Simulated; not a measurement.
# Zr2N: symmetry broken, then relaxed and further scans, part 2 of 3

This session takes Zr2N and sets out to disturb the structure and relax it again and break the symmetry and see whether a relaxation comes back.

DFT PBEsol, scalar-relativistic, plane waves, PAW.

**5. Relaxation of the disturbed structure**

Contents of input.yaml:

```yaml
crystal:
  lattice:
    - [5.4683708418, 0.0728463594, 0.212928283]
    - [0.0728463594, 5.2091037006, 0.1605105868]
    - [0.1297630647, 0.0978185958, 3.0388755054]
  atoms:
    - { symbol: Zr, position: [0.3007502686, 0.2988995855, 0.0010913271] }
    - { symbol: Zr, position: [0.7062115051, 0.7027424209, -0.0110321139] }
    - { symbol: Zr, position: [0.7934408303, 0.204406218, 0.5087824515] }
    - { symbol: Zr, position: [0.2068609497, 0.7998245742, 0.4984826982] }
    - { symbol: "N", position: [-0.004791947, -0.0026696478, -0.0006776063] }
    - { symbol: "N", position: [0.4975283933, 0.4967968492, 0.5033532433] }
basis:
  ecutwfc: 420
kpoints:
  mp_grid: { grid: [6, 6, 10] }
hamiltonian:
  xc: pbesol
scf:
  occupations: { method: gaussian, width: 0.15 }
output:
  forces: true
  stress: true
  eigenvalues: true
  write_density: true
  write_potential: true
  elf: true
  volumetric_format: npy
relax:
  adjacent_minimum: "off"
  f_tol: 0.01
  max_steps: 80
  cell: { stress_tol: 0.1 }
```

Command:

```
$ dft run input.yaml --threads 2 --pin off --max-ram 5120MiB --backend cpu --events-out ev --progress --plain --runs-dir out
```

The program printed:

```text
Warning: RAYON_NUM_THREADS=2 ignored (pool sized by the plan → 2); use --threads N
Engine: dft, x86_64-unknown-linux-gnu
Pseudopotentials: kind: paw
Pseudopotential: Zr, paw, valence charge 12, recommended cutoff 420 eV (normal), Zr.paw
Pseudopotential: N, paw, valence charge 5, recommended cutoff 420 eV (normal), N.paw
Functional definition: PBEsol
  exchange = pbesol_x
  correlation = pbesol_c
Crystal: 6 atoms, lattice volume = 86.320 Å³
Basis set: ecut = 420 eV, 1669 PW (Γ), exchange–correlation on 80×72×48 points (8 copies of the dense FFT grid, shifted against one another)
Bands: 35, of which v1, the nominal top of the filled ones, is band 29 counted from 1 (28 counted from 0)
Symmetry: 1 space group operations
Space group: P1 (ITA 1), of the structure as read, at distance tolerance 4.4e-5 Å
k-points: 184 of 360 (time reversal used)
Non-local potential: Zr, projectors of the file, l = 0: 3, l = 1: 2, l = 2: 2, l = 3: 2
Non-local potential: N, projectors of the file, l = 0: 2, l = 1: 2, l = 2: 1
PAW form: soft (Blöchl's): semilocal exchange-correlation on the pseudo side does not see the compensation charge
PAW frozen core: Zr, regenerated for the run's functional, and the local potential with it (the file was generated under x = pbe(κ = 0.804, μ = 0.2195149727645171), c = pbe(β = 0.06672455060314922))
PAW frozen core: N, regenerated for the run's functional, and the local potential with it (the file was generated under x = pbe(κ = 0.804, μ = 0.2195149727645171), c = pbe(β = 0.06672455060314922))
PAW one-centre angular grid: Zr, 590 points (default); XC on 64 Gauss nodes
PAW one-centre angular grid: N, 110 points (default); XC on 64 Gauss nodes
Initial density: superposition of atomic densities (neutral atoms: chi_scale 0, normalization atom), corrected by the library's trained network
Initial wavefunctions: pseudopotential atomic-orbital guess
Functional: x = pbesol(κ = 0.804, μ = 0.12345679012345678), c = pbesol(β = 0.046)
SCF iter   1: F=—  HF=-17278.486293 eV  |F-HF|=—  |Δ(HF+E_count)|=         —  Δρ=7.30e-3  dr2=2.94e-2  ethr=1.77e-3  ⟨swp⟩=4.4  Hψ=25116  notcnv=0
preconditioner: auto → Kerker (q_TF=auto, 2.553 Å⁻¹)  [metal: Δε(μ)=0.003 eV  Ē_g=17.239 eV  σ=0.150 eV  W_gap=0.01  n_scr=24 (ndim 8)  ℏωp=28.3 eV  f_vac=0.000  D(μ)=3.49/eV (n_scr^D=36)]
SCF iter   2: F=—  HF=-17278.480315 eV  |F-HF|=—  |Δ(HF+E_count)|=   5.98e-3  Δρ=3.98e-3  dr2=9.83e-3  ethr=5.06e-5  ⟨swp⟩=1.3  Hψ=9337  notcnv=0
SCF iter   3: F=—  HF=-17278.478231 eV  |F-HF|=—  |Δ(HF+E_count)|=   2.08e-3  Δρ=1.36e-3  dr2=1.57e-3  ethr=1.69e-5  ⟨swp⟩=2.1  Hψ=8395  notcnv=0
SCF iter   4: F=—  HF=-17278.477883 eV  |F-HF|=—  |Δ(HF+E_count)|=   3.47e-4  Δρ=2.96e-4  dr2=7.39e-5  ethr=2.71e-6  ⟨swp⟩=2.0  Hψ=8533  notcnv=0
SCF iter   5: F=—  HF=-17278.477887 eV  |F-HF|=—  |Δ(HF+E_count)|=   3.38e-6  Δρ=5.83e-5  dr2=3.30e-6  ethr=1.27e-7  ⟨swp⟩=2.3  Hψ=8894  notcnv=0
SCF iter   6: F=—  HF=-17278.477886 eV  |F-HF|=—  |Δ(HF+E_count)|=   5.38e-7  Δρ=2.38e-5  dr2=6.07e-7  ethr=5.69e-9  ⟨swp⟩=2.0  Hψ=9546  notcnv=0
SCF iter   7: F=—  HF=-17278.477886 eV  |F-HF|=—  |Δ(HF+E_count)|=   1.13e-7  Δρ=1.06e-5  dr2=1.11e-7  ethr=1.05e-9  ⟨swp⟩=2.0  Hψ=8650  notcnv=0
SCF iter   8: F=-17278.477886 eV  HF=-17278.477886 eV  |F-HF|=3.84e-9  |Δ(HF+E_count)|=   2.52e-8  Δρ=1.98e-6  dr2=5.99e-9  ethr=1.72e-10  ⟨swp⟩=11.3  Hψ=39087  notcnv=0
SCF 1 converged in 8 iterations: F = -17278.477886 eV  dr2 = 5.99e-9
relax step   1: F+E_penalty+E_count = -17278.47788614 eV  Δ(F+E_penalty+E_count) = +0.000e0 eV  max|allowed force component| = 1.207e0 eV/Å  Δτ_max = 0.0000 Å  P = +21.999 GPa  Ω = 86.320 Å³  (8 SCF iters, dr2 threshold 1.00e-7 eV, accepted)
Crystal: 6 atoms, lattice volume = 92.179 Å³
Basis set: ecut = 420 eV, 1817 PW (Γ), exchange–correlation on 80×72×48 points (8 copies of the dense FFT grid, shifted against one another)
Initial density: handed on by an earlier stage of this run
Initial wavefunctions: those handed on with the density
iter 1 solved again at ethr=1.76e-4 eV; its pass at ethr=3.10e-3 eV (dr2=1.02e-1 eV) is discarded
SCF iter   1: F=—  HF=-17279.443892 eV  |F-HF|=—  |Δ(HF+E_count)|=         —  Δρ=1.01e-2  dr2=1.03e-1  ethr=1.76e-4  ⟨swp⟩=1.0  Hψ=32932  notcnv=0
preconditioner: auto → Kerker (q_TF=auto, 2.526 Å⁻¹)  [metal: Δε(μ)=0.017 eV  Ē_g=6.735 eV  σ=0.150 eV  W_gap=0.06  n_scr=24 (ndim 8)  ℏωp=19.7 eV  f_vac=0.000  D(μ)=2.74/eV (n_scr^D=16)]
SCF iter   2: F=—  HF=-17279.422186 eV  |F-HF|=—  |Δ(HF+E_count)|=   2.17e-2  Δρ=3.44e-3  dr2=1.16e-2  ethr=1.76e-4  ⟨swp⟩=2.0  Hψ=8068  notcnv=0
SCF iter   3: F=—  HF=-17279.419528 eV  |F-HF|=—  |Δ(HF+E_count)|=   2.66e-3  Δρ=1.74e-3  dr2=3.65e-3  ethr=2.00e-5  ⟨swp⟩=1.0  Hψ=6440  notcnv=0
SCF iter   4: F=—  HF=-17279.418363 eV  |F-HF|=—  |Δ(HF+E_count)|=   1.17e-3  Δρ=2.62e-4  dr2=7.57e-5  ethr=6.30e-6  ⟨swp⟩=2.0  Hψ=8513  notcnv=0
SCF iter   5: F=—  HF=-17279.418363 eV  |F-HF|=—  |Δ(HF+E_count)|=   4.34e-7  Δρ=7.46e-5  dr2=8.43e-6  ethr=1.30e-7  ⟨swp⟩=2.0  Hψ=8599  notcnv=0
SCF iter   6: F=—  HF=-17279.418362 eV  |F-HF|=—  |Δ(HF+E_count)|=   1.27e-6  Δρ=2.80e-5  dr2=1.08e-6  ethr=1.45e-8  ⟨swp⟩=2.0  Hψ=8814  notcnv=0
SCF iter   7: F=-17279.418362 eV  HF=-17279.418362 eV  |F-HF|=1.09e-7  |Δ(HF+E_count)|=   1.64e-7  Δρ=1.15e-5  dr2=1.42e-7  ethr=1.03e-9  ⟨swp⟩=9.8  Hψ=43702  notcnv=0
SCF 2 converged in 7 iterations: F = -17279.418362 eV  dr2 = 1.42e-7
relax step   2: F+E_penalty+E_count = -17279.41836163 eV  Δ(F+E_penalty+E_count) = -9.405e-1 eV  max|allowed force component| = 3.953e-1 eV/Å  Δτ_max = 0.0245 Å  P = +5.548 GPa  Ω = 92.179 Å³  energy of the carried Pulay correction = -8.315e-3 eV  (7 SCF iters, dr2 threshold 6.00e-7 eV, accepted)
Crystal: 6 atoms, lattice volume = 93.872 Å³
Basis set: ecut = 420 eV, 1837 PW (Γ), exchange–correlation on 80×72×48 points (8 copies of the dense FFT grid, shifted against one another)
iter 1 solved again at ethr=4.91e-5 eV; its pass at ethr=3.10e-3 eV (dr2=2.85e-2 eV) is discarded
SCF iter   1: F=—  HF=-17279.729342 eV  |F-HF|=—  |Δ(HF+E_count)|=         —  Δρ=6.11e-3  dr2=2.97e-2  ethr=4.91e-5  ⟨swp⟩=1.8  Hψ=35461  notcnv=0
preconditioner: auto → Kerker (q_TF=auto, 2.518 Å⁻¹)  [metal: Δε(μ)=0.004 eV  Ē_g=6.739 eV  σ=0.150 eV  W_gap=0.02  n_scr=22 (ndim 8)  ℏωp=19.5 eV  f_vac=0.000  D(μ)=2.62/eV (n_scr^D=10)]
SCF iter   2: F=—  HF=-17279.722947 eV  |F-HF|=—  |Δ(HF+E_count)|=   6.40e-3  Δρ=3.39e-3  dr2=9.66e-3  ethr=4.91e-5  ⟨swp⟩=2.0  Hψ=7858  notcnv=0
SCF iter   3: F=—  HF=-17279.719948 eV  |F-HF|=—  |Δ(HF+E_count)|=   3.00e-3  Δρ=1.20e-3  dr2=1.47e-3  ethr=1.67e-5  ⟨swp⟩=2.0  Hψ=8747  notcnv=0
SCF iter   4: F=—  HF=-17279.719590 eV  |F-HF|=—  |Δ(HF+E_count)|=   3.57e-4  Δρ=2.79e-4  dr2=4.56e-5  ethr=2.54e-6  ⟨swp⟩=2.0  Hψ=8483  notcnv=0
SCF iter   5: F=—  HF=-17279.719596 eV  |F-HF|=—  |Δ(HF+E_count)|=   5.08e-6  Δρ=5.42e-5  dr2=3.03e-6  ethr=7.86e-8  ⟨swp⟩=2.3  Hψ=9265  notcnv=0
SCF iter   6: F=-17279.719595 eV  HF=-17279.719595 eV  |F-HF|=1.33e-7  |Δ(HF+E_count)|=   2.05e-7  Δρ=1.49e-5  dr2=2.32e-7  ethr=1.03e-9  ⟨swp⟩=11.4  Hψ=47403  notcnv=0
SCF 3 converged in 6 iterations: F = -17279.719595 eV  dr2 = 2.32e-7
relax step   3: F+E_penalty+E_count = -17279.71959520 eV  Δ(F+E_penalty+E_count) = -3.012e-1 eV  max|allowed force component| = 5.455e-1 eV/Å  Δτ_max = 0.0485 Å  P = +1.197 GPa  Ω = 93.872 Å³  energy of the carried Pulay correction = -1.062e-2 eV  (6 SCF iters, dr2 threshold 6.00e-7 eV, accepted)
[... 10 lines left out ...]
relax step   4: F+E_penalty+E_count = -17279.74289662 eV  Δ(F+E_penalty+E_count) = -2.330e-2 eV  max|allowed force component| = 2.933e-1 eV/Å  Δτ_max = 0.0206 Å  P = -0.067 GPa  Ω = 94.351 Å³  energy of the carried Pulay correction = -1.126e-2 eV  (5 SCF iters, dr2 threshold 6.00e-7 eV, accepted)
[... 11 lines left out ...]
relax step   5: F+E_penalty+E_count = -17279.75613789 eV  Δ(F+E_penalty+E_count) = -1.324e-2 eV  max|allowed force component| = 1.456e-2 eV/Å  Δτ_max = 0.0263 Å  P = +0.176 GPa  Ω = 94.074 Å³  energy of the carried Pulay correction = -1.089e-2 eV  (6 SCF iters, dr2 threshold 6.00e-7 eV, accepted)
[... 8 lines left out ...]
relax step   6: F+E_penalty+E_count = -17279.75613257 eV  Δ(F+E_penalty+E_count) = +5.315e-6 eV  max|allowed force component| = 7.849e-4 eV/Å  Δτ_max = 0.0028 Å  P = -0.006 GPa  Ω = 94.174 Å³  energy of the carried Pulay correction = -1.102e-2 eV  (4 SCF iters, dr2 threshold 1.39e-7 eV, accepted)
[... 11 lines left out ...]
relax step   7: F+E_penalty+E_count = -17279.78622517 eV  Δ(F+E_penalty+E_count) = -3.009e-2 eV  max|allowed force component| = 5.236e-3 eV/Å  Δτ_max = 0.0000 Å  P = +0.348 GPa  Ω = 94.174 Å³  stress off target by 7.45e-1 GPa  SCF on the basis re-selected at this cell (its energy is not comparable with the rows above)  (6 SCF iters)
[... 10 lines left out ...]
relax step   8: F+E_penalty+E_count = -17279.78656102 eV  Δ(F+E_penalty+E_count) = -3.359e-4 eV  max|allowed force component| = 8.525e-4 eV/Å  Δτ_max = 0.0071 Å  P = +0.018 GPa  Ω = 94.336 Å³  energy of the carried Pulay correction = -2.019e-4 eV  (4 SCF iters, dr2 threshold 6.00e-7 eV, accepted)
iter 1 solved again at ethr=1.01e-8 eV; its pass at ethr=3.10e-3 eV (dr2=5.84e-6 eV) is discarded
SCF iter   1: F=—  HF=-17279.786825 eV  |F-HF|=—  |Δ(HF+E_count)|=         —  Δρ=2.38e-5  dr2=2.57e-7  ethr=1.01e-8  ⟨swp⟩=3.6  Hψ=44420  notcnv=0
preconditioner: auto → Kerker (q_TF=auto, 2.516 Å⁻¹)  [metal: Δε(μ)=0.045 eV  Ē_g=6.728 eV  σ=0.150 eV  W_gap=0.17  n_scr=22 (ndim 8)  ℏωp=19.5 eV  f_vac=0.000  D(μ)=2.56/eV (n_scr^D=10)]
SCF iter   2: F=—  HF=-17279.786764 eV  |F-HF|=—  |Δ(HF+E_count)|=   6.09e-5  Δρ=1.35e-5  dr2=1.09e-7  ethr=4.44e-10  ⟨swp⟩=2.0  Hψ=7065  notcnv=0
SCF iter   3: F=—  HF=-17279.786764 eV  |F-HF|=—  |Δ(HF+E_count)|=   2.02e-8  Δρ=3.35e-6  dr2=1.09e-8  ethr=1.88e-10  ⟨swp⟩=2.1  Hψ=8342  notcnv=0
SCF iter   4: F=—  HF=-17279.786764 eV  |F-HF|=—  |Δ(HF+E_count)|=   2.66e-9  Δρ=1.39e-6  dr2=9.13e-10  ethr=1.89e-11  ⟨swp⟩=2.0  Hψ=8461  notcnv=0
SCF iter   5: F=-17279.786764 eV  HF=-17279.786764 eV  |F-HF|=1.09e-11  |Δ(HF+E_count)|=  1.67e-10  Δρ=1.92e-7  dr2=1.72e-11  ethr=1.00e-12  ⟨swp⟩=8.0  Hψ=33137  notcnv=0
SCF 9 converged in 5 iterations: F = -17279.786764 eV  dr2 = 1.72e-11
relax step   9: F+E_penalty+E_count = -17279.78676404 eV  Δ(F+E_penalty+E_count) = -2.030e-4 eV  max|allowed force component| = 8.944e-4 eV/Å  Δτ_max = 0.0000 Å  P = +0.018 GPa  Ω = 94.336 Å³  stress off target by 3.71e-2 GPa  SCF on the basis re-selected at this cell (its energy is not comparable with the rows above)  (5 SCF iters)
basis re-selected at this cell: Δ(F+E_penalty+E_count) = -2.030e-4 eV, ΔP = +0.000 GPa vs the last step (what re-selecting the basis moved, of the pressure what is left beyond the Pulay correction that the steps carried, after the strain that the cell walked since its last selection, with what the two solves' SCF thresholds leave and, on support functions, any second-order correction that the steps lacked; it is no measure of the basis error at this ecutwfc). This SCF's stress stands 3.71e-2 GPa from its target on what of the cell is left free (relax.cell.stress_tol is 1.00e-1 GPa) and its largest allowed force component is 8.94e-4 eV/Å (relax.f_tol is 1.00e-2 eV/Å): within both
SCF converged after 5 iterations
Free energy (F): -17279.786764 eV
Harris-Foulkes:  -17279.786764 eV  (|F-HF|=1.09e-11)
Internal energy: -17279.757928 eV  (E = F + TS)
E sigma→0 (E₀):  -17279.772346 eV
Entropy (-TS):   -0.028836 eV (-4.806 meV/atom)
Fermi energy:    15.260109 eV
--- Per-component energies (eV) ---
  E_band       = -266.294243
  E_kinetic    = 1602.552438
  E_local      = -2692.519074  (includes V_loc(G=0)·N_el)
  E_nonlocal   = 413.183909
  E_hartree    = 846.941462
  E_xc         = -766.233751
  E_vxc        = -920.517549  (∫ρ·V_xc dr)
  E_paw        = -11844.027203  (= ΣΔE_a)
  E_vpaw       = -362.877192  (= ΣTr[D̂ρ^β])
  E_aug_tail   = 0.000270  (compensation charges beyond the density's cutoff)
  E_ewald      = -4840.375059
  E_core_change = 0.719079  (= ΣΔE_core)
  E_smearing   = -0.028836  (= −TS)
  E_closure    = 0.000000  (closes the sum)
  Σ components = -17279.786764   (vs F -17279.786764, Δ=0.00e0)
--- Forces (eV/Å), atoms counted from 1 ---
  atom   1  Zr    -0.00089436     0.00004999    -0.00039218
  atom   2  Zr     0.00024971    -0.00065841     0.00055501
  atom   3  Zr    -0.00053925    -0.00053717    -0.00031478
  atom   4  Zr     0.00047238     0.00034856     0.00009049
  atom   5  N      0.00030712     0.00032503    -0.00009193
  atom   6  N      0.00040441     0.00047201     0.00015340
  max |Σ_I F_I| component: 8.93e-9 eV/Å
--- Stress (GPa, compression-positive) ---
       -0.001578       0.000946      -0.003884
        0.000946       0.019636      -0.004618
       -0.003884      -0.004618       0.035428
  P = ⅓ Tr σ = 0.0178 GPa (0.178 kbar)
--- Band table (eV; the first three rows and the last of 184) ---
  k-point 0: bands = ["-33.2763", "-33.1193", "-33.1191", "-33.0536", "-12.3086", "-11.6497", "-11.5666", "-11.5647", "-11.3055", "-11.1108", "-11.0139", "-11.0135", "-10.8708", "-10.8574", "-10.8573", "-10.8167", "-0.0865", "1.5741", "9.2944", "9.2993", "10.0051", "11.0990", "11.1103", "11.4146", "11.9556", "13.2475", "15.6253", "15.8084", "16.0099", "16.2870", "16.2936", "16.5444", "16.6448", "16.6543", "17.5848"]
  k-point 1: bands = ["-33.2671", "-33.1154", "-33.1152", "-33.0550", "-12.2775", "-11.6260", "-11.5450", "-11.5431", "-11.3434", "-11.1316", "-11.0649", "-11.0644", "-10.9387", "-10.8674", "-10.8673", "-10.8332", "-0.0199", "1.5522", "9.4512", "9.4561", "9.8588", "11.1066", "11.1171", "11.6449", "11.8275", "13.4009", "15.4522", "15.4991", "15.5045", "15.5162", "16.2118", "16.7668", "17.3396", "17.3535", "17.7277"]
  k-point 2: bands = ["-33.2412", "-33.1054", "-33.1052", "-33.0604", "-12.1902", "-11.5580", "-11.4837", "-11.4819", "-11.4348", "-11.2121", "-11.1928", "-11.1922", "-11.0975", "-10.9019", "-10.9018", "-10.8821", "0.1553", "1.4756", "9.6401", "9.8477", "9.8524", "11.1166", "11.1249", "11.4968", "12.1638", "13.8057", "14.7056", "14.7114", "15.0252", "15.0420", "16.5518", "17.3864", "17.8374", "17.8513", "17.9572"]
  k-point 183: bands = ["-33.1194", "-33.1194", "-33.0832", "-33.0831", "-12.0923", "-12.0923", "-11.7709", "-11.7709", "-11.1572", "-11.1572", "-11.1332", "-11.1332", "-11.1114", "-11.1114", "-10.9603", "-10.9603", "0.7899", "0.7899", "10.2996", "10.2996", "10.4168", "10.4168", "10.6734", "10.6735", "13.7185", "13.7185", "14.3135", "14.3136", "15.0187", "15.0187", "16.4374", "16.4375", "17.9479", "17.9479", "19.1942"]
--- Relaxed structure (7 steps of the walk, 7 accepted, 2 SCFs on fresh bases) ---
  F+E_penalty+E_count = -17279.78676404 eV   max|allowed force component| = 8.944e-4 eV/Å   (the final SCF, on the basis selected at the relaxed cell)
  cell:  # Å, volume = 94.3356 Å³
    - [5.3713140772995995, -5.986587622384271e-5, 0.00010145716979931274]
    - [2.03906446893257e-5, 5.365125861783547, 0.00020534029828553346]
    - [5.030281647938617e-5, -5.784280495829686e-7, 3.2735228674639334]
  atoms:
    - { symbol: Zr, position: [0.2966594621133397, 0.29547438126240233, 1.5309084947722452e-5] }
    - { symbol: Zr, position: [0.7033460211605415, 0.7045307452969887, -2.0281155697968825e-5] }
    - { symbol: Zr, position: [0.7966573483230092, 0.20453079776515593, 0.5000084500471584] }
    - { symbol: Zr, position: [0.2033450635761154, 0.7954726833419213, 0.4999973834003357] }
    - { symbol: N, position: [-2.2957240878930096e-6, -2.447107569601911e-6, 3.8142701207446958e-6] }
    - { symbol: N, position: [0.4999944005510814, 0.49999383944110154, 0.49999532425313553] }
```

It took 2.1 min on 2 threads of Intel Xeon 6975P-C (Granite Rapids), shared host; peak memory 0.76 GiB.

The steps of the relaxation:

| step | energy from step 1 (eV/cell) | largest force component (eV/Å) | pressure (GPa) | volume (Å³) |
| --- | --- | --- | --- | --- |
| 1 | 0.0000 | 1.2070 | 22.00 | 86.32 |
| 2 | -0.9405 | 0.3953 | 5.55 | 92.18 |
| 3 | -1.2417 | 0.5455 | 1.20 | 93.87 |
| 4 | -1.2650 | 0.2933 | -0.07 | 94.35 |
| 5 | -1.2783 | 0.0146 | 0.18 | 94.07 |
| 6 | -1.2782 | 0.0008 | -0.01 | 94.17 |
| 7 | -1.3083 | 0.0052 | 0.35 | 94.17 |
| 8 | -1.3087 | 0.0009 | 0.02 | 94.34 |
| 9 | -1.3089 | 0.0009 | 0.02 | 94.34 |

Step 1 is the start. Steps 7, 9 each repeat the geometry before them on a plane-wave basis chosen anew, so the energy can jump there without any move.

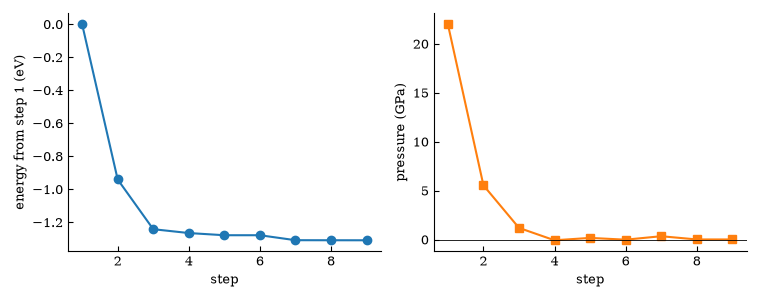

Energy and pressure along the relaxation.

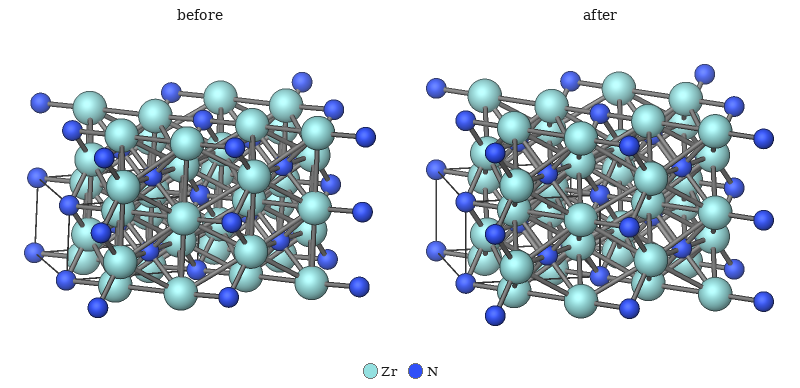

Before and after, at one scale.

|  | before | after | change |
| --- | --- | --- | --- |
| a (Å) | 5.473 | 5.371 | -1.9 % |
| b (Å) | 5.212 | 5.365 | +2.9 % |
| c (Å) | 3.043 | 3.274 | +7.6 % |
| α (°) | 86.36 | 90.00 | +4.2 % |
| β (°) | 85.30 | 90.00 | +5.5 % |
| γ (°) | 88.37 | 90.00 | +1.8 % |
| volume (Å³/atom) | 14.39 | 15.72 | +9.3 % |
| shortest distance (Å) | 2.029 | 2.248 | +10.8 % |
| space group (0.01 Å) | P1 | P4_2/mnm | changed |

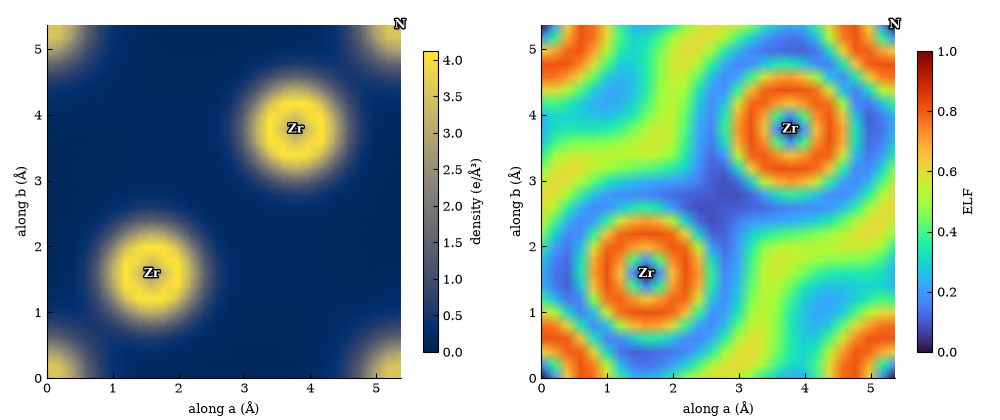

Density (left) and ELF (right) in a lattice plane of the grid's cell (edges 5.37 and 5.37 Å, at 0.000 of the third edge), which holds Zr and N. Only atoms in the plane are labelled. Both are smooth fields of the valence electrons: close to the nuclei they are not physical.

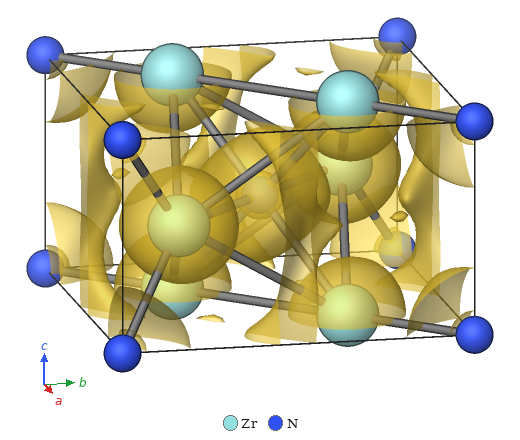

Surface of ELF = 0.56, drawn in one cell.

The highest ELF values outside the cores: 0.81 in the shell around N, 0.6 Å from N; 0.62 between the atoms, 2.0 Å from Zr.

**6. Breaking the symmetry**

All Zr atoms moved 0.2 Å in one direction. Displacements in the unstrained cell, with the mean shift removed:

```
atom  ux (Å)  uy (Å)  uz (Å)
 Zr1   0.024   0.060   0.018
 Zr2   0.024   0.060   0.018
 Zr3   0.024   0.060   0.018
 Zr4   0.024   0.060   0.018
  N5  -0.048  -0.119  -0.035
  N6  -0.048  -0.119  -0.035
```

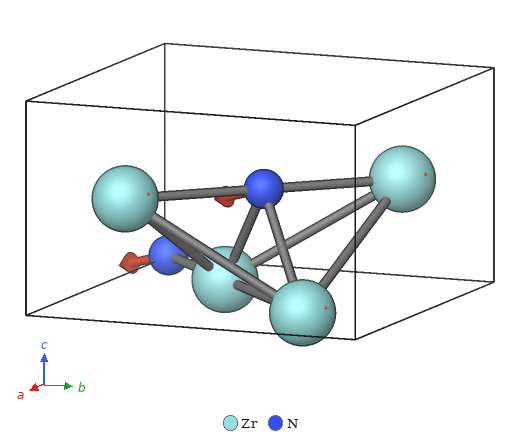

The displacements as arrows, enlarged. Each atom of the cell is drawn once.

[end of part 2 of 3]
